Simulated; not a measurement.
# Ga_i (6-fold void) (+1) in a 72-atom cell of AlGaN2 (P3m1), part 2 of 2

One charge state (+1) of a self-interstitial in AlGaN2 (P3m1), run in a cell of 72 host atoms with 1 Ga put in.

Plane-wave PAW DFT, PBEsol; relaxation and single points of a defect supercell at fixed charge in a uniform background.

So far: Starting point; Relaxation, PBEsol.

## Step 3: Single point

Level of this step: plane-wave PAW DFT, PBEsol; single point of a charged defect supercell on the structure relaxed with PBEsol.

The relaxed structure is kept and the sampling changed to a 2×2×2 shifted mesh. This run also reports how far each state near the gap is spread.

The sampling is now a 2×2×2 shifted mesh.

qp1.point/input.yaml reads:

```yaml
crystal:
  checkpoint: "../qp1.relax.run"
  host: checkpoint
total_charge: 1
basis:
  ecutwfc: 420
  xc_grid: 2
hamiltonian:
  xc: pbesol
kpoints:
  mp_grid: { grid: [2, 2, 2], shift: [0.5, 0.5, 0.5] }
scf:
  occupations: { method: fermi_dirac, width: 0.01 }
  max_iter: 80
output:
  forces: true
  eigenvalues: true
  charged_corrections:
    epsilon: [5.11, 5.11, 5.28]
    static_epsilon: [9.11, 9.11, 10.27]
    defect_position: [0.111111, 0.222222, 0.152244]
  eigenstates: { localisation: true }
  populations: true
  band_densities: [{ bands: [v1, v1] }, { bands: [c1, c1] }]
  write_density: true
  write_potential: true
  volumetric_format: npy
  elf: true
checkpoint:
  read: "../qp1.relax.run"
  write: "../qp1.point.run"
  compress: false
  write_wavefunctions: false
  write_every: 100000
```

On the command line:

```console
$ dft run input.yaml --threads 4 --pin off --max-ram 7536MiB --backend cpu --events-out ev --progress --plain --runs-dir out
```

Numbers of over 12 decimals in the logs are rounded to 6 here.

Output:

```text
[...]
crystal.checkpoint: the structure is that of <dir>, a `relax` run, at its step 11: its result, under pbesol at a charge of 1 e; 73 atoms read, 0 with a starting moment; crystal.structure_sha256 for this input is
[...]
Crystal: 73 atoms, lattice volume = 786.622 Å³
Basis set: ecut = 420 eV, 15335 PW (Γ), exchange–correlation on 128×128×144 points (8 copies of the dense FFT grid, shifted against one another)
Bands: 313, of which v1, the nominal top of the filled ones, is band 240 counted from 1 (239 counted from 0)
Symmetry: 1 space group operations
[...]
k-points: 4 of 8 (time reversal used)
[...]
iter 1 solved again at ethr=6.02e-6 eV; its pass at ethr=3.10e-3 eV (dr2=2.89e-2 eV) is discarded
[...]
SCF iter   7: F=-94264.615928 eV  HF=-94264.615928 eV  |F-HF|=1.01e-7  |Δ(HF+E_count)|=   1.39e-8  Δρ=2.67e-6  dr2=4.40e-8  ethr=2.08e-11  ⟨swp⟩=12.2  Hψ=8632  notcnv=0
SCF 1 converged in 7 iterations: F = -94264.615928 eV  dr2 = 4.40e-8
[...]
SCF converged after 7 iterations
Free energy (F): -94264.615928 eV
[...]
Internal energy: -94264.615928 eV  (E = F + TS)
E sigma→0 (E₀):  -94264.615928 eV
Fermi energy:    11.406222 eV
[...]
--- Forces (eV/Å), atoms counted from 1 ---
  atom   1  Al     0.02341357    -0.02284698     0.01889630
  atom   2  Ga     0.01042163    -0.01272031     0.00534671
  atom   3  N     -0.06483973     0.03315541    -0.02968374
  atom   4  N      0.00740786     0.01980983    -0.00708903
  atom   5  Al     0.03881236    -0.01254473     0.00325585
  [... 4 atoms left out ...]
  atom  10  Ga     0.01186867     0.04762525     0.06464521
  atom  11  N     -0.04261783     0.00695784    -0.08066221
  [... 1 atom left out ...]
  atom  13  Al     0.01272372    -0.00866120    -0.01544663
  [... 36 atoms left out ...]
  atom  50  Ga    -0.00803757    -0.03730113     0.01226707
  atom  51  N     -0.00897273     0.06908056     0.01314306
  [... 21 atoms left out ...]
  atom  73  Ga     0.01073407    -0.06588408    -0.01809368
  max |Σ_I F_I| component: 1.14e-4 eV/Å
[...]
F Makov-Payne    = n/a  (the rows are of the electrons' constant alone; dft place-levels tells what screens the charge)
[...]
--- Band table (eV) ---
[...]
[... further k-points left out ...]
--- Löwdin populations: 73 sites ---
  site symbol       q [e]
     0     Al      1.8885
     1     Ga     12.2604
     2      N      5.8556
     3      N      5.7754
     4     Al      1.8893
  [... 4 atoms left out ...]
     9     Ga     12.3670
    10      N      5.9086
  [... 1 atom left out ...]
    12     Al      1.8776
  [... 36 atoms left out ...]
    49     Ga     12.2602
    50      N      5.8566
  [... 21 atoms left out ...]
    72     Ga     12.6759
  spilling = 0.003942 (of n_electrons = 480.000000)
--- Band densities, each state counted as filled ---
  window                                       electrons  max residual (eV)  cut levels
  bands: [v1, v1]                               2.000000             2.6e-9           0
  bands: [c1, c1]                               2.000000             2.9e-4           0
```

Elapsed: 100 s, on 4 threads of Arm Neoverse V1, shared host; peak memory 4.4 GiB.

Reading the cycles: dr2 is the Hartree energy of the density residual (eV), the measure of convergence; HF is the Harris–Foulkes estimate of the energy, which meets the free energy F at convergence.

Under PBEsol at a 2×2×2 shifted mesh the largest force component on this structure is 0.08 eV/Å.

States next to the filling edge at the first k-point, on the run's own zero (eigenstates.tsv). The participation number counts the atoms that a state is spread over, of 73; bands count from 0.

```tsv
spin	band	energy (eV)	occupation	participation	largest share on	share
both	234	8.176	2.00	37.3	N64	0.06
both	235	8.231	2.00	37.5	N40	0.06
both	236	8.267	2.00	39.5	N16	0.05
both	237	8.367	2.00	34.2	N40	0.06
both	238	8.454	2.00	41.8	N12	0.04
both	239	10.510	2.00	9.0	Ga73	0.23
both	240	12.526	0.00	25.9	Ga10	0.10
both	241	12.880	0.00	28.0	Ga73	0.12
both	242	13.013	0.00	62.1	Ga73	0.03
both	243	13.439	0.00	55.4	Ga50	0.04
both	244	13.481	0.00	57.5	Al37	0.03
```

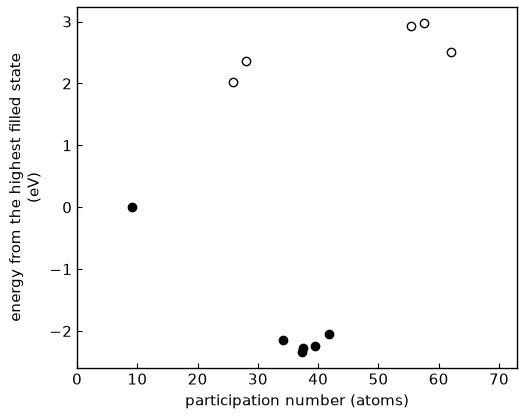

States next to the filling edge at the first k-point: energy against spread. Filled marks are occupied, open marks empty.

Under PBEsol at the first k-point of a 2×2×2 shifted mesh, the highest filled state is spread over 9 of 73 atoms, and the lowest empty one, 2.02 eV above it, is spread over 26 of 73 atoms.

Löwdin populations of the atoms near the centre, and their excess over far atoms of the same element, which can also hold differences between inequivalent host sites (the log counts sites from 0):

```tsv
atom	distance from the centre (Å)	electrons	excess
Ga73	0.47	12.676	0.420
N51	2.03	5.857	0.000
N3	2.03	5.856	-0.001
Ga50	2.18	12.260	0.004
Ga2	2.18	12.260	0.004
N11	2.35	5.909	0.052
Ga10	2.37	12.367	0.111
Al5	2.47	1.889	-0.004
```

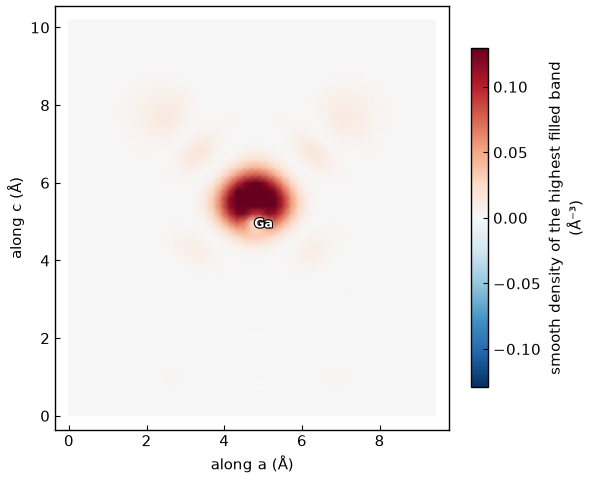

Smooth density of the highest filled band in the ac plane at fractional y = 0.222, through the centre, with atoms of Ga within 0.45 Å of it.

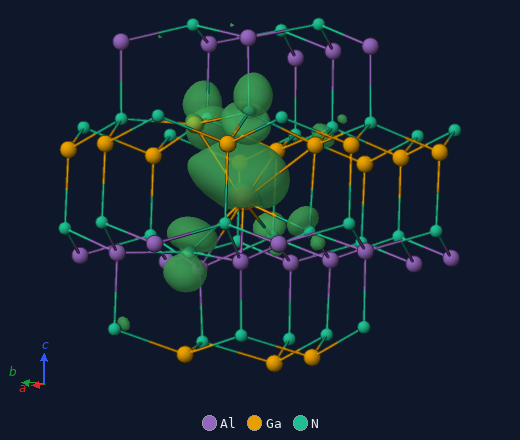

Surfaces of smooth density of the highest filled band = ±0.05 Å⁻³, which hold about 50 % of the integral of its size. The two colours are the two signs. Atoms within 5.5 Å of the centre are drawn.

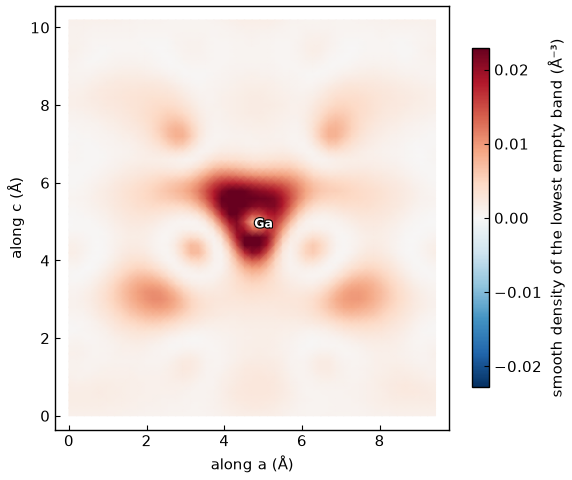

Smooth density of the lowest empty band in the ac plane at fractional y = 0.222, through the centre, with atoms of Ga within 0.45 Å of it.

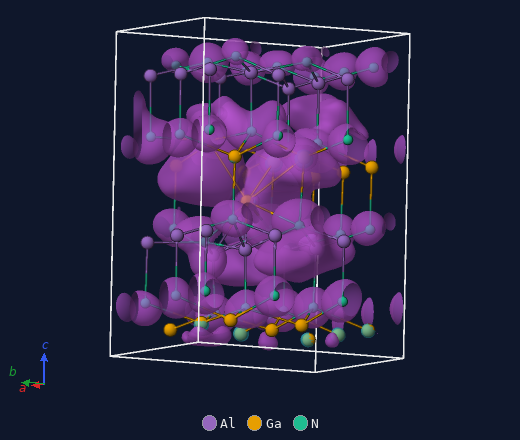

Surfaces of smooth density of the lowest empty band = ±0.0051 Å⁻³, which hold about 50 % of the integral of its size. The two colours are the two signs. Bonds to atoms that aren't drawn are left out.

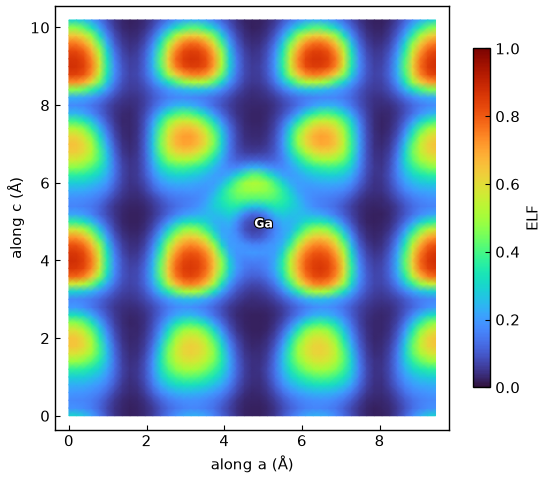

ELF in the ac plane at fractional y = 0.222, through the centre, with atoms of Ga within 0.45 Å of it. It is the smooth field of the valence electrons, not physical close to the nuclei.

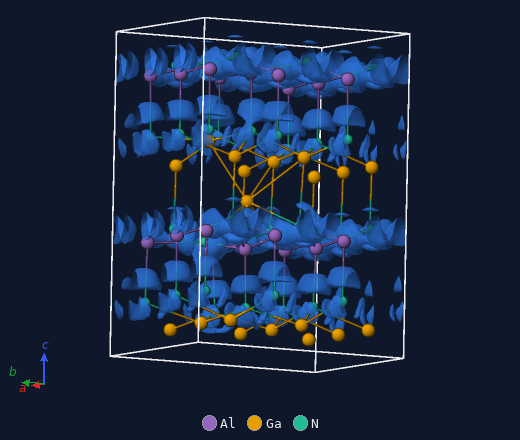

Surface of ELF = 0.82. Bonds to atoms that aren't drawn are left out.

From the caveats of place-levels on the PBEsol run of this state at a 2×2×2 shifted mesh, each cut to its opening words:

- charge +1: it parts from the run at its places by a charge that spreads by about 2.5 Å along one vector (1.4 Å or more is wide), by its potential at epsilon [5.11, 5.11, [...]
- charge +1: its displacements don't fall off away from the defect: farther atoms stand 0.044 Å off the host's places

## Step 4: Summary of results

- charge: +1
- total moment: none, the run has no spin polarisation
- energy gained in the first finished relaxation of this state as set up: 5.08 eV, from the start as set up
- largest displacement from the places given at the start: 0.65 Å
- neighbours of Ga73: N 1.90, N 2.14, N 2.14, Ga 2.26, Al 2.43, Al 2.43 Å
- highest filled state at the first k-point: spread over 9 of 73 atoms
- lowest empty state at the first k-point: 2.02 eV above it, spread over 26 of 73 atoms

**Reading.** At charge +1 the cell relaxes by 5.08 eV from its start (a figure that depends in part on that start) in its first finished relaxation; after the last one (PBEsol) atoms stand up to 0.65 Å from the places given at the start; at the first k-point the highest filled state is spread over 9 of 73 atoms and the lowest empty one lies 2.02 eV above it. place-levels (PBEsol) holds charge +1 at 0 μB, and puts (+2/+1) at 1.39 eV and (+1/0) at 3.19 eV (with band filling) above the valence top, with a gap of 2.82 eV. The energy fell by 5.083 eV from the randomly displaced start; against the sites as typed, Ga10 ends farthest off, by 0.65 Å, once the mean shift is taken out. Against a neutral run at the same places, place-levels reads the difference in charge as wide (2.48 Å where it is widest against the cell, wide from 1.42 Å); the carrier so read can be that of either run. What this leaves open: PBEsol makes the gap too small and tends to spread out bound carriers.

[Logs are printed without paths, hosts, clocks, repeated set-up lines and the standing remarks that a program may print on its own settings, such as how far it seeks lower states.]

[Hosts, paths, dates, database ids (printed as entryN), source tags and the programs' standing remarks are cut or masked in the printed files.]

[A defect's name tells the site on which it was built; relaxed atoms can leave that site.]

[For some hosts the program warned that the k-mesh of the response run may be too coarse for force constants and the static dielectric constant; such warnings are not shown here.]
